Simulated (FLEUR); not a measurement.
# Collinear magnetic orders of NdCd with FLEUR, part 2 of 3

A self-consistent run ends on one state, which hangs on the start. Several orders of NdCd are started in FLEUR and their energies compared.

FLEUR MaX-R8.1; PBE with U = 6 eV on Nd f; all-electron FLAPW, Dirac cores, scalar-relativistic bands.

So far, largest spin moment in the muffin-tin sphere (μB): step 2 (run 1 (ferro +)) 3.29.

## Step 3: Order 2, typed as antiferro q=(1/2,1/2,1/2) +-

Reversing part of the moments tests the sign of the couplings between them.

This order needs a doubled cell of 4 atoms. The mesh is halved along the doubled vector, so that both cells sample the same points. The k list default-1 (kpts.xml, not shown) is a Γ-centred 3×6×6 mesh.

inp.xml reads:

```
<?xml version="1.0" encoding="UTF-8" standalone="no"?>
<fleurInput fleurInputVersion="0.39">
   <comment>
      NdCd
   </comment>
   <calculationSetup>
      <cutoffs Kmax="3.6" Gmax="10.8" GmaxXC="10.8" numbands="0"/>
      <scfLoop itmax="130" minDistance="0.0001" maxIterBroyd="15" imix="Anderson" alpha="0.05" precondParam="0.0" spinf="2.0" sdNocoIR="T"/>
      <coreElectrons ctail="T" frcor="F" kcrel="0" coretail_lmax="0"/>
      <xcFunctional name="pbe" relativisticCorrections="F"/>
      <magnetism jspins="2"/>
      <soc l_soc="F" theta="0.0" phi="0.0" spav="F"/>
      <expertModes spex="0" secvar="F"/>
      <geometryOptimization l_f="F" forcealpha="1.0" forcemix="BFGS" epsdisp="0.00001" epsforce="0.00001"/>
      <ldaU l_linMix="F" mixParam="0.05" spinf="1.0"/>
   </calculationSetup>
   <cell>
      <bzIntegration valenceElectrons="64.0" mode="hist" fermiSmearingEnergy="0.00293995">
         <kPointListSelection listName="default-1"/>
         <xi:include xmlns:xi="http://www.w3.org/2001/XInclude" href="kpts.xml"> </xi:include>
      </bzIntegration>
      <xi:include xmlns:xi="http://www.w3.org/2001/XInclude" href="sym.xml"> </xi:include>
      <bulkLattice scale="1.0">
         <bravaisMatrix>
            <row-1>   14.5305103497826220     0.0000000000000000     0.0000000000000000</row-1>
            <row-2>    7.2652551748913110     7.2652551748913110     0.0000000000000000</row-2>
            <row-3>    7.2652551748913110     0.0000000000000000     7.2652551748913110</row-3>
         </bravaisMatrix>
      </bulkLattice>
   </cell>
   <atomSpecies>
      <species name="Neodymium 3.001" element="Nd" atomicNumber="60">
         <mtSphere radius="2.8" gridPoints="925" logIncrement="0.014"/>
         <atomicCutoffs lmax="10" lnonsphr="8"/>
         <electronConfig flipSpins="F">
            <coreConfig>(1s1/2) (2s1/2) (2p1/2) (2p3/2) (3s1/2) (3p1/2) (3p3/2) (4s1/2) (3d3/2) (3d5/2) (4p1/2) (4p3/2) (4d3/2) (4d5/2)</coreConfig>
            <valenceConfig>(5s1/2) (5p1/2) (5p3/2) (6s1/2) (4f5/2) (4f7/2)</valenceConfig>
            <stateOccupation state="(4f5/2)" spinUp="1.2147857142857" spinDown="0.4995"/>
            <stateOccupation state="(4f7/2)" spinUp="2.2857142857143" spinDown="0.0"/>
         </electronConfig>
         <energyParameters s="6" p="6" d="5" f="4"/>
         <ldaU l="3" U="6.0" J="0.0" l_amf="F"/>
         <lo type="SCLO" l="0" n="5" eDeriv="0"/>
         <lo type="SCLO" l="1" n="5" eDeriv="0"/>
      </species>
      <species name="Neodymium -3.001" element="Nd" atomicNumber="60">
         <mtSphere radius="2.8" gridPoints="925" logIncrement="0.014"/>
         <atomicCutoffs lmax="10" lnonsphr="8"/>
         <electronConfig flipSpins="F">
            <coreConfig>(1s1/2) (2s1/2) (2p1/2) (2p3/2) (3s1/2) (3p1/2) (3p3/2) (4s1/2) (3d3/2) (3d5/2) (4p1/2) (4p3/2) (4d3/2) (4d5/2)</coreConfig>
            <valenceConfig>(5s1/2) (5p1/2) (5p3/2) (6s1/2) (4f5/2) (4f7/2)</valenceConfig>
            <stateOccupation state="(4f5/2)" spinUp="0.4995" spinDown="1.2147857142857"/>
            <stateOccupation state="(4f7/2)" spinUp="0.0" spinDown="2.2857142857143"/>
         </electronConfig>
         <energyParameters s="6" p="6" d="5" f="4"/>
         <ldaU l="3" U="6.0" J="0.0" l_amf="F"/>
         <lo type="SCLO" l="0" n="5" eDeriv="0"/>
         <lo type="SCLO" l="1" n="5" eDeriv="0"/>
      </species>
      <species name="Cadmium (Cd)" element="Cd" atomicNumber="48">
         <mtSphere radius="2.8" gridPoints="925" logIncrement="0.014"/>
         <atomicCutoffs lmax="10" lnonsphr="8"/>
         <electronConfig flipSpins="F">
            <coreConfig>(1s1/2) (2s1/2) (2p1/2) (2p3/2) (3s1/2) (3p1/2) (3p3/2) (4s1/2) (3d3/2) (3d5/2)</coreConfig>
            <valenceConfig>(4p1/2) (4p3/2) (5s1/2) (4d3/2) (4d5/2)</valenceConfig>
         </electronConfig>
         <energyParameters s="5" p="5" d="4" f="4"/>
         <lo type="SCLO" l="1" n="4" eDeriv="0"/>
      </species>
   </atomSpecies>
   <atomGroups>
      <atomGroup species="Neodymium 3.001">
         <relPos label="                   1">1.000/2.000 1.000/2.000 1.000/2.000</relPos>
         <force calculate="T" relaxXYZ="TTT"/>
      </atomGroup>
      <atomGroup species="Neodymium -3.001">
         <relPos label="                   2">.0000000000 1.000/2.000 1.000/2.000</relPos>
         <force calculate="T" relaxXYZ="TTT"/>
      </atomGroup>
      <atomGroup species="Cadmium (Cd)">
         <relPos label="                   3">-1.000/4.000 .0000000000 .0000000000</relPos>
         <relPos label="                   4">1.000/4.000 .0000000000 .0000000000</relPos>
         <force calculate="T" relaxXYZ="TTT"/>
      </atomGroup>
   </atomGroups>
   <output dos="F" band="F" slice="F">
      <bandDOS minEnergy="-.5*Htr" maxEnergy="0.5*Htr" sigma="0.015" storeEVData="T"/>
      <plotting iplot="0" polar="F">
         <plot TwoD="T" vec1="  1.0  0.0  0.0" vec2="  0.0  1.0  0.0" vec3="  0.0  0.0  1.0" zero="  0.0  0.0  0.0" file="plot"/>
      </plotting>
      <moessbauerParams electricFieldGradient="F" isomerShift="F" coreHyperfine="F" valenceHyperfine="F"/>
   </output>
</fleurInput>
```

crystal.txt reads:

```
NdCd
&input film=F cartesian=F /
7.68921494000  0.00000000000  0.00000000000
3.84460747000  3.84460747000  0.00000000000
3.84460747000  0.00000000000  3.84460747000
1.8897261246
1.0 1.0 1.0

4
60 0.75000000000  0.50000000000  0.50000000000 : 3.001
60 0.25000000000  0.50000000000  0.50000000000 : -3.001
48 0.00000000000  0.00000000000  0.00000000000
48 0.50000000000  0.00000000000  0.00000000000

&kpt div1=3 div2=6 div3=6 gamma=T /
```

Launch:

```console
$ OMP_NUM_THREADS=1 inpgen -f crystal.txt > inpgen.log  # inp.xml is then edited as shown
$ OMP_NUM_THREADS=1 mpirun -n 4 fleur_MPI > fleur.log
```

Output:

```text
[banner, memory and clock lines left out]
Welcome to FLEUR        (www.flapw.de)
      MaX-Release 8.1          (www.max-centre.eu)

 ========== k-point set info ==========
 Selected k-point list: default-1
 k-point list type: mesh
 3 x 6 x 6
 Number of k points: 20

 ------------Calculation Setup---------------------------
 Number of PE/node        :            4
 Number of OMP-threads    :            1
 k-points in parallel     :            4
 pe's per k-point         :            1
 No of k-point loops      :            5
 Eigenvalue solver        :       lapack
 Number of basis functions:          644
 Approximate size of matrices (H+S) per k-point:         0.006 GB
 Iteration:     1   Distance:      31.44335657 me/bohr^3
 Iteration:     2   Distance:      29.52038693 me/bohr^3
 Iteration:     3   Distance:      23.55876294 me/bohr^3
 Iteration:     4   Distance:      59.39914529 me/bohr^3
 Iteration:     5   Distance:      59.91388639 me/bohr^3
 Iteration:     6   Distance:      62.80516204 me/bohr^3
 Iteration:     7   Distance:      63.33479442 me/bohr^3
 Iteration:     8   Distance:       7.76308440 me/bohr^3
 Invalid elements in DFT+U matrix after mixing:
 Reset of history
 Iteration:     9   Distance:       7.11806406 me/bohr^3
 Iteration:    10   Distance:      17.82193659 me/bohr^3
[... 42 iterations left out ...]
 Iteration:    53   Distance:       0.00169269 me/bohr^3
 Iteration:    54   Distance:       0.00107721 me/bohr^3
 Iteration:    55   Distance:       0.00124898 me/bohr^3
 Iteration:    56   Distance:       0.00067234 me/bohr^3
 Iteration:    57   Distance:       0.00045470 me/bohr^3
 Iteration:    58   Distance:       0.00039683 me/bohr^3
 Iteration:    59   Distance:       0.00014238 me/bohr^3
 Iteration:    60   Distance:       0.00010426 me/bohr^3
 Iteration:    61   Distance:       0.00010285 me/bohr^3
 Iteration:    62   Distance:       0.00009284 me/bohr^3

 ********************************************************************
 Run finished successfully
 Stop message:
   all done
 ********************************************************************

--- out.xml (last complete iteration) ---
<iteration numberForCurrentRun="   62" overallNumber="   62">
         [... left out ...]
         <bandgap value="0.0001262943" units="eV"/>
         <sumValenceSingleParticleEnergies value="-31.5319999876" units="Htr"/>
         <FermiEnergy value="0.2970347561" units="Htr"/>
         <valenceDensity>
            <mtCharges spin="1">
               <mtCharge atomType="1" total="7.4301644" s="1.0637741" p="2.9042749" d="0.4829851" f="2.9782438"/>
               <mtCharge atomType="2" total="4.3267915" s="1.0547109" p="2.8923018" d="0.3616798" f="0.0171904"/>
               <mtCharge atomType="3" total="8.5659403" s="0.4257634" p="3.2727624" d="4.8625388" f="0.0036171"/>
            </mtCharges>
            <mtCharges spin="2">
               <mtCharge atomType="1" total="4.3272285" s="1.0547173" p="2.8923180" d="0.3620921" f="0.0171923"/>
               <mtCharge atomType="2" total="7.4306240" s="1.0637780" p="2.9042919" d="0.4834262" f="2.9782414"/>
               <mtCharge atomType="3" total="8.5659820" s="0.4257450" p="3.2727923" d="4.8625628" f="0.0036226"/>
            </mtCharges>
            <spinDependentCharge spin="1" total="31.9990045" interstitial="3.1101680" mtSpheres="28.8888365"/>
            <spinDependentCharge spin="2" total="32.0009955" interstitial="3.1111790" mtSpheres="28.8898165"/>
            <totalCharge value="64.0000000000"/>
         </valenceDensity>
         [... left out ...]
         <magneticMomentsInMTSpheres units="muBohr">
            <globalMagMoment atomType="1" vec="0.00000   0.00000   3.10294"/>
            <localMagMoment atomType="1" vec="0.00000   0.00000   3.10294"/>
            <globalMagMoment atomType="2" vec="0.00000   0.00000  -3.10383"/>
            <localMagMoment atomType="2" vec="0.00000   0.00000  -3.10383"/>
            <globalMagMoment atomType="3" vec="0.00000   0.00000  -0.00004"/>
            <localMagMoment atomType="3" vec="0.00000   0.00000  -0.00004"/>
         </magneticMomentsInMTSpheres>
         [... left out ...]
         <totalEnergy value="   -30452.1614019137" units="Htr">
            <sumOfEigenvalues value="   -18600.4485371414">
               <coreElectrons value="-18568.9165371538"/>
               <valenceElectrons value="-31.5319999876"/>
            </sumOfEigenvalues>
            <densityCoulombPotentialIntegral value="-50119.2084663746"/>
            <densityEffectivePotentialIntegral value="-51106.0106338070"/>
            <chargeDenXCDenIntegral value="-755.7608921118"/>
            <FockExchangeEnergyValence value="0.0000000000"/>
            <FockExchangeEnergyCore value="0.0000000000"/>
         [... left out ...]
            <dftUCorrection value="-0.6474515074"/>
            <tkbTimesEntropy value="0.0038377400"/>
            <freeEnergy value="-30452.1652396537"/>
            <extrapolationTo0K value="-30452.1633207837"/>
         </totalEnergy>
         [... left out ...]
         <ldaUDensityMatrixConvergence>
            <distance spin="1" distance="0.000001"/>
            <distance spin="2" distance="0.000001"/>
         </ldaUDensityMatrixConvergence>
         <densityConvergence units="me/bohr^3">
            <chargeDensity spin="1" distance="0.0000477083"/>
            <chargeDensity spin="2" distance="0.0000510831"/>
            <overallChargeDensity distance="0.0000339349"/>
            <spinDensity distance="0.0000928415"/>
         </densityConvergence>
      </iteration>
```

Run time: 1.8 min. Hardware: 4 MPI ranks of Intel Xeon 6975P-C (Granite Rapids), shared host; peak memory 0.4 GiB; 7 min of CPU time.

Spin moment in the muffin-tin sphere by atom:

```csv
atom,spin moment in the muffin-tin sphere (μB)
Nd1,3.10
Nd2,-3.10
Cd3,0.00
Cd4,0.00
```

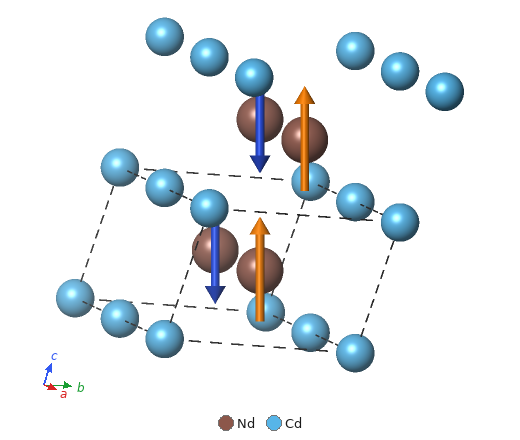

Spin moment in the muffin-tin sphere as arrows, the longest 3.10 μB. Up and down stand for the sign. Arrows give size and sign along the axis of quantisation, drawn up and down the page. The two directions have two colours. 1×1×2 cells are drawn. Some periodic images of atoms are drawn too.

This step gave:

```
free energy                                                       : -828645.6304 eV
program's band gap on this mesh (in a metal only a level spacing) : 1.26e-4 eV
magnetization                                                     : 0 μB
final state                                                       : antiferromagnetic
```

It lies 39.2 meV a seeded atom over the first start, and its largest moment is 3.10 μB against 3.29 μB.

## Step 4: Order 3, typed as antiferro q=(0,1/2,1/2) +-

Reversing part of the moments tests the sign of the couplings between them.

This order needs a doubled cell of 4 atoms. The mesh is halved along the doubled vector, so that both cells sample the same points. The k list default-1 (kpts.xml, not shown) is a Γ-centred 6×3×6 mesh.

inp.xml, as its differences from that of step 3:

```diff
@@ -24,5 +24,5 @@
          <bravaisMatrix>
-            <row-1>   14.5305103497826220     0.0000000000000000     0.0000000000000000</row-1>
-            <row-2>    7.2652551748913110     7.2652551748913110     0.0000000000000000</row-2>
-            <row-3>    7.2652551748913110     0.0000000000000000     7.2652551748913110</row-3>
+            <row-1>    7.2652551748913110     0.0000000000000000     0.0000000000000000</row-1>
+            <row-2>    0.0000000000000000    14.5305103497826220     0.0000000000000000</row-2>
+            <row-3>    0.0000000000000000     7.2652551748913110     7.2652551748913110</row-3>
          </bravaisMatrix>
@@ -72,3 +72,3 @@
       <atomGroup species="Neodymium 3.001">
-         <relPos label="                   1">1.000/2.000 1.000/2.000 1.000/2.000</relPos>
+         <relPos label="                   1">1.000/2.000 .0000000000 1.000/2.000</relPos>
          <force calculate="T" relaxXYZ="TTT"/>
@@ -76,3 +76,3 @@
       <atomGroup species="Neodymium -3.001">
-         <relPos label="                   2">.0000000000 1.000/2.000 1.000/2.000</relPos>
+         <relPos label="                   2">1.000/2.000 1.000/2.000 1.000/2.000</relPos>
          <force calculate="T" relaxXYZ="TTT"/>
@@ -80,4 +80,4 @@
       <atomGroup species="Cadmium (Cd)">
-         <relPos label="                   3">-1.000/4.000 .0000000000 .0000000000</relPos>
-         <relPos label="                   4">1.000/4.000 .0000000000 .0000000000</relPos>
+         <relPos label="                   3">.0000000000 .0000000000 .0000000000</relPos>
+         <relPos label="                   4">.0000000000 1.000/2.000 .0000000000</relPos>
          <force calculate="T" relaxXYZ="TTT"/>
```

crystal.txt reads:

```
NdCd
&input film=F cartesian=F /
3.84460747000  0.00000000000  0.00000000000
0.00000000000  7.68921494000  0.00000000000
0.00000000000  3.84460747000  3.84460747000
1.8897261246
1.0 1.0 1.0

4
60 0.50000000000  0.00000000000  0.50000000000 : 3.001
60 0.50000000000  0.50000000000  0.50000000000 : -3.001
48 0.00000000000  0.00000000000  0.00000000000
48 0.00000000000  0.50000000000  0.00000000000

&kpt div1=6 div2=3 div3=6 gamma=T /
```

Output:

```text
[banner, memory and clock lines left out]
Welcome to FLEUR        (www.flapw.de)
      MaX-Release 8.1          (www.max-centre.eu)

 ========== k-point set info ==========
 Selected k-point list: default-1
 k-point list type: mesh
 6 x 3 x 6
 Number of k points: 32

 [... set-up left out ...]
 Iteration:     1   Distance:      31.44252005 me/bohr^3
 Iteration:     2   Distance:      29.51878202 me/bohr^3
 Iteration:     3   Distance:      23.73479611 me/bohr^3
 Iteration:     4   Distance:      59.19257324 me/bohr^3
 Iteration:     5   Distance:      59.80657924 me/bohr^3
[...]
[... left out ...]
            <freeEnergy value="-30452.1658539039"/>
            <extrapolationTo0K value="-30452.1639026541"/>
         </totalEnergy>
         [... left out ...]
         <ldaUDensityMatrixConvergence>
            <distance spin="1" distance="0.000006"/>
            <distance spin="2" distance="0.000006"/>
         </ldaUDensityMatrixConvergence>
         <densityConvergence units="me/bohr^3">
            <chargeDensity spin="1" distance="0.0000612143"/>
            <chargeDensity spin="2" distance="0.0000557420"/>
            <overallChargeDensity distance="0.0000614393"/>
            <spinDensity distance="0.0000996691"/>
         </densityConvergence>
      </iteration>
```

Run time: 3.1 min. Hardware: 4 MPI ranks; peak memory 0.46 GiB; 13 min of CPU time.

Spin moment in the muffin-tin sphere by atom:

```csv
atom,spin moment in the muffin-tin sphere (μB)
Nd1,3.17
Nd2,-3.17
Cd3,0.00
Cd4,0.00
```

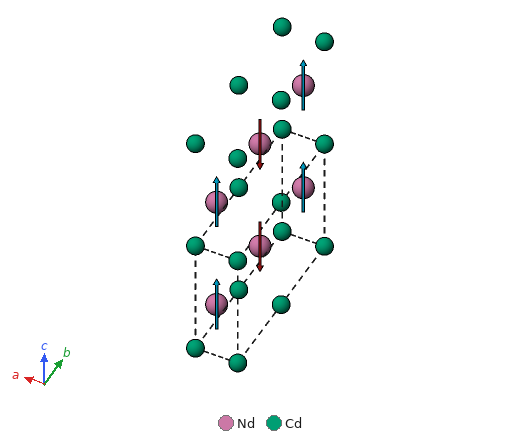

Spin moment in the muffin-tin sphere as arrows, the longest 3.17 μB. Up and down stand for the sign. Arrows give size and sign along the axis of quantisation, drawn up and down the page. The two directions have two colours. 1×1×2 cells are drawn. Some periodic images of atoms are drawn too.

Read from the output:

```yaml
free_energy: -828645.6471 eV
program_s_band_gap_on_this_mesh_in_a_metal_only_a_level_spacing: 2.73e-4 eV
magnetization: 0 μB
final_state: antiferromagnetic
```

It lies 30.9 meV a seeded atom over the first start, and its largest moment is 3.17 μB against 3.29 μB.

## Step 5: Energies of the orders

Free energies are divided by the number of seeded atoms, so that cells of unlike size compare. Wavevectors q in the names are fractions of the primitive cell's reciprocal vectors.

Orders:

```
                       start        final state  typed order kept  energy over the lowest (meV a seeded atom)  largest sphere moment (μB)  net moment (μB a primitive cell)  mesh matched  CPU time (s)
                     ferro +      ferromagnetic               yes                                           0                       3.288                              3.63           yes         56.14
antiferro q=(1/2,1/2,1/2) +-  antiferromagnetic               yes                                       39.22                       3.104                           9.96e-4           yes         421.4
  antiferro q=(0,1/2,1/2) +-  antiferromagnetic               yes                                       30.86                       3.168                           2.75e-4           yes         751.1
```

(Part 2 of 3 ends here.)

[Logs and program files are shortened in this print: banners, set-up blocks, solver, clock and traceback lines can be left out without a mark of their own.]

[Logs are printed without paths, hosts, clocks, repeated set-up lines and the standing remarks that a program may print on its own settings, such as how far it seeks lower states.]

[Hosts, paths, dates, database ids (printed as entryN), source tags and the programs' standing remarks are cut or masked in the printed files.]

[Where a cell is said to come from a database of computed structures, the database is the Materials Project.]
